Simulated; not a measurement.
# Starting-point dependence of the GW gap of GaS (P6_3/mmc), part 2 of 2

Aim: G0W0 for GaS (P6_3/mmc) on several starting functionals, at one mesh, band count and screening cutoff.

G0W0 on several functionals, plane waves, PAW. Known limits of the many-body steps: not at the basis limit; no spin-orbit coupling.

So far. Step 4 (G0W0 on PBE): Against the run with 6×6×2 mesh, 391 empty bands, screening to 100 eV, PAW set soft_1 files on PBEsol, the gap moves by +0.017 eV, while the start moved by +0.11 eV. Step 5 (G0W0 on HSE06): Against the run with 6×6×2 mesh, 391 empty bands, screening to 100 eV, PAW set soft_1 files on PBE, the gap moves by +0.34 eV, while the start moved by +0.70 eV.

In doubt: masses and optical values from hybrid runs of this build are listed as unsure (steps 5, 6, 7), which bears on the screening that GW takes from such a start.

### Step 6. G0W0 on PBE0

This step: G0W0 on PBE0, plane waves, PAW; PAW set soft_1.

Contents of input.yaml:

```yaml
crystal:
  lattice:
    - [3.585, 0.0, 0.0]
    - [-1.7925, 3.1047010726, 0.0]
    - [0.0, 0.0, 15.5]
  atoms:
    - { symbol: Ga, position: [0.3333333333, 0.6666666667, 0.17] }
    - { symbol: Ga, position: [0.6666666667, 0.3333333333, 0.67] }
    - { symbol: Ga, position: [0.3333333333, 0.6666666667, 0.33] }
    - { symbol: Ga, position: [0.6666666667, 0.3333333333, 0.83] }
    - { symbol: S, position: [0.3333333333, 0.6666666667, 0.6] }
    - { symbol: S, position: [0.6666666667, 0.3333333333, 0.1] }
    - { symbol: S, position: [0.3333333333, 0.6666666667, 0.9] }
    - { symbol: S, position: [0.6666666667, 0.3333333333, 0.4] }
kpoints:
  mp_grid: { grid: [6, 6, 2] }
hamiltonian:
  xc: pbe0
  pseudopotentials: { kind: paw, paw: { folder: soft_1 } }
scf:
  occupations: { method: fixed }
gw:
  n_empty_bands: 391
  ecut_chi: 100
  qp_bands: [v2, c2]
  qp_kpoints: band_edges
  screening: { model: contour_deformation }
```

Command:

```bash
$ dft run input.yaml --threads 2 --pin off --max-ram 73728MiB --backend cuda --events-out ev --progress --plain --runs-dir out --devices 1 --max-vram 13GiB
```

Numbers of over 12 decimals in the logs are rounded to 6 here.

What it wrote:

```text
GPUs: using 1 of 1 available (devices: 1).
[...]
GPU FFT provider: cuFFT
GPU libraries: cuBLAS 13.8.2, cuFFT 12.4.0, cuSOLVER 12.3.4
Crystal: 8 atoms, lattice volume = 172.520 Å³
Basis set: ecut = 420 eV, 3333 PW (Γ)
Bands: 46, of which v1, the nominal top of the filled ones, is band 38 counted from 1 (37 counted from 0)
Symmetry: 24 space group operations
[...]
k-points: 14 of 72
[...]
1    39      9.2331   -10.2344    -3.6935   -14.0357  0.8209     9.3410     9.3409  root
     1    40      9.2331   -10.2344    -3.6935   -14.0357  0.8209     9.3410     9.3409  root
[...]
13    37      3.5205   -16.4477     1.5413   -14.8330  0.8050     3.4471     3.4472  root
    13    38      3.5205   -16.4477     1.5413   -14.8330  0.8050     3.4471     3.4472  root
    13    39      8.8660    -6.7971    -3.3325    -9.9954  0.8288     8.7319     8.7318  root
    13    40      8.8660    -6.7971    -3.3325    -9.9954  0.8288     8.7319     8.7318  root
[key lines of the parts left out:]
Free energy (F): -18750.775581 eV
Fermi energy:    5.492453 eV
```

Wall time 66 s (1 × NVIDIA H100 80GB HBM3 (shared by 6 runs) with 2 threads of AMD EPYC 7R13 (Zen 3), shared host); peak memory 2.3 GiB; 78 s of CPU time.

This step gave:

```yaml
bands_summed: 429
rpa_eps_infinity_on_this_mesh_eigenvalues: 4.037, 4.981, 4.981
plane_waves_in_the_screening_matrix: 367
g0w0_gap_on_the_mesh: 2.856 eV
k_of_the_valence_top: 0, 0, 0
k_of_the_conduction_bottom: 0, -0.5, 0
starting_gap_on_the_mesh: 2.963 eV
least_direct_g0w0_gap_on_the_computed_points: 3.391 eV
```

Against the run with 6×6×2 mesh, 391 empty bands, screening to 100 eV, PAW set soft_1 files on HSE06, the gap moves by +0.17 eV, while the start moved by +0.69 eV.

### Step 7. G0W0 on Hartree-Fock

This step: G0W0 on Hartree-Fock, plane waves, PAW; PAW set soft_1.

Edit input.yaml of step 6 so:

```diff
@@ -17,3 +17,3 @@
 hamiltonian:
-  xc: pbe0
+  xc: hf
   pseudopotentials: { kind: paw, paw: { folder: soft_1 } }
```

What it wrote:

```text
GPUs: using 1 of 1 available (devices: 1).
[...]
GPU FFT provider: cuFFT
GPU libraries: cuBLAS 13.8.2, cuFFT 12.4.0, cuSOLVER 12.3.4
Crystal: 8 atoms, lattice volume = 172.520 Å³
Basis set: ecut = 420 eV, 3333 PW (Γ)
Bands: 46, of which v1, the nominal top of the filled ones, is band 38 counted from 1 (37 counted from 0)
Symmetry: 24 space group operations
[...]
k-points: 14 of 72
[...]
1    39     13.4881    -9.0088    -3.0388    -9.0305  0.8871    10.4961    10.4710  root
     1    40     13.4881    -9.0088    -3.0388    -9.0305  0.8871    10.4961    10.4710  root
[...]
13    37      1.6822   -16.2816     1.1545   -16.2697  0.8811     2.8208     2.8248  root
    13    38      1.6822   -16.2816     1.1545   -16.2697  0.8811     2.8208     2.8248  root
    13    39     12.0746    -5.8143    -2.6583    -5.8283  0.8934     9.4495     9.4303  root
    13    40     12.0746    -5.8143    -2.6583    -5.8283  0.8934     9.4495     9.4303  root
[key lines of the parts left out:]
Free energy (F): -18537.415396 eV
Fermi energy:    3.953932 eV
```

Run time: 75 s. Hardware: 1 × NVIDIA H100 80GB HBM3 (shared by 6 runs) with 2 threads; peak memory 2.5 GiB; 88 s of CPU time.

This step gave:

| Quantity | Value |
| --- | --- |
| bands summed | 429 |
| RPA ε∞ on this mesh (eigenvalues) | 2.590, 2.864, 2.864 |
| plane waves in the screening matrix | 367 |
| G0W0 gap on the mesh | 4.033 eV |
| k of the valence top | 0, 0, 0 |
| k of the conduction bottom | 0, -0.5, 0 |
| starting gap on the mesh | 7.781 eV |
| least direct G0W0 gap on the computed points | 5.008 eV |

Against the run with 6×6×2 mesh, 391 empty bands, screening to 100 eV, PAW set soft_1 files on PBE0, the gap moves by +1.18 eV, while the start moved by +4.82 eV.

### Step 8. The starts together

All on the 6×6×2 mesh with 391 empty bands and screening to 100 eV. Times are wall times on 1 × NVIDIA H100 80GB HBM3 (shared by 6 runs) with 2 threads of AMD EPYC 7R13 (Zen 3), shared host, good to a factor of about two.

```tsv
start	starting gap (eV)	shift (eV)	G0W0 gap (eV)	RPA ε∞ (harmonic mean)	Z (valence, conduction)	time
LDA	1.40	+0.90	2.31	6.74	0.76, 0.79	47 s
PBEsol	1.46	+0.87	2.33	6.51	0.76, 0.79	41 s
PBE	1.58	+0.77	2.35	6.24	0.77, 0.79	55 s
HSE06	2.28	+0.41	2.68	5.02	0.79, 0.82	91 s
PBE0	2.96	−0.11	2.86	4.62	0.81, 0.83	66 s
Hartree-Fock	7.78	−3.75	4.03	2.77	0.88, 0.89	75 s
```

The parts of the quasiparticle energy at the two band edges (eV; QP = start + Σx + Σc − Vxc):

```tsv
run	edge	start	Σx	Σc	Vxc	Z	QP
LDA	valence top	6.10	-17.49	1.36	-15.72	0.76	5.70
LDA	conduction bottom	7.53	-8.16	-3.58	-12.21	0.79	8.00
PBEsol	valence top	6.26	-17.48	1.43	-15.51	0.76	5.72
PBEsol	conduction bottom	7.72	-8.14	-3.52	-11.99	0.79	8.05
PBE	valence top	6.35	-17.54	1.46	-15.52	0.77	5.78
PBE	conduction bottom	7.93	-8.09	-3.50	-11.79	0.79	8.13
HSE06	valence top	5.85	-17.49	1.38	-15.83	0.79	5.58
HSE06	conduction bottom	8.13	-7.64	-3.41	-11.18	0.82	8.26
```

For a hybrid start, Vxc holds its share of exact exchange. Where G0W0 reorders the edges (LDA), the two states listed lie further apart at the start than the starting gap.

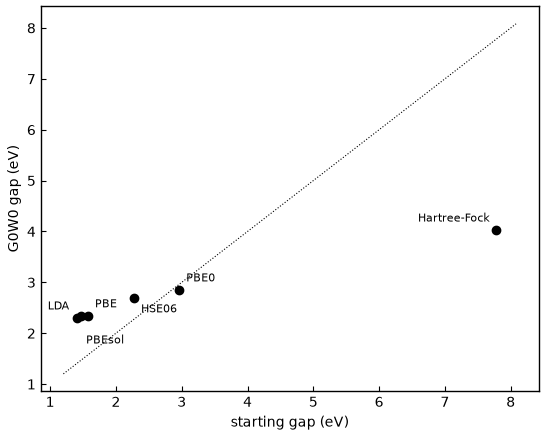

G0W0 gap against starting gap; on the dotted line the correction would vanish.

### Step 9. Results

| Quantity | Value |
| --- | --- |
| G0W0@LDA | 2.31 eV (start 1.40 eV) |
| G0W0@PBEsol | 2.33 eV (start 1.46 eV) |
| G0W0@PBE | 2.35 eV (start 1.58 eV) |
| G0W0@HSE06 | 2.68 eV (start 2.28 eV) |
| G0W0@PBE0 | 2.86 eV (start 2.96 eV) |
| G0W0@Hartree-Fock | 4.03 eV (start 7.78 eV) |
| known limits | not at the basis limit; no spin-orbit coupling |

What this shows: The starting gaps span 6.38 eV and the G0W0 gaps 1.73 eV. Between LDA and Hartree-Fock, 1.73 eV of the 6.38 eV survives, 27 %. Hartree-Fock screens less than LDA (ε∞ 2.77 against 6.74). Of the 1.73 eV by which its G0W0 gap is higher, the correlation part gives +1.18 eV, and exchange with the one-particle terms, which follow the orbitals, +0.55 eV. On PBE0 and Hartree-Fock the correction is negative: that start lies above its own G0W0 value. The smallest correction, −0.11 eV, is on PBE0, the start nearest to reproducing itself. Bands and cutoff are finite, so the gap is not at the basis limit. The miss can reach some tenths of an eV and take either sign; the mesh is an error of its own. The program warns that the mesh is coarse for exact exchange, which bears on the hybrid start's gap. The many-body steps are scalar-relativistic: spin-orbit coupling is not in them.

[Paths, hosts, dates, memory and timing lines, banners, echoed tables and standing remarks are left out of the program output.]

[Logs are printed without paths, hosts, clocks, repeated set-up lines and the standing remarks that a program may print on its own settings, such as how far it seeks lower states.]

[Runs of the session that timed out or met a known fault of the program may be left out.]

[Cells called generated may have been cut or substituted from an entry of the Crystallography Open Database or the Materials Project.]

[Hosts, paths, dates, database ids (printed as entryN), source tags and the programs' standing remarks are cut or masked in the printed files.]
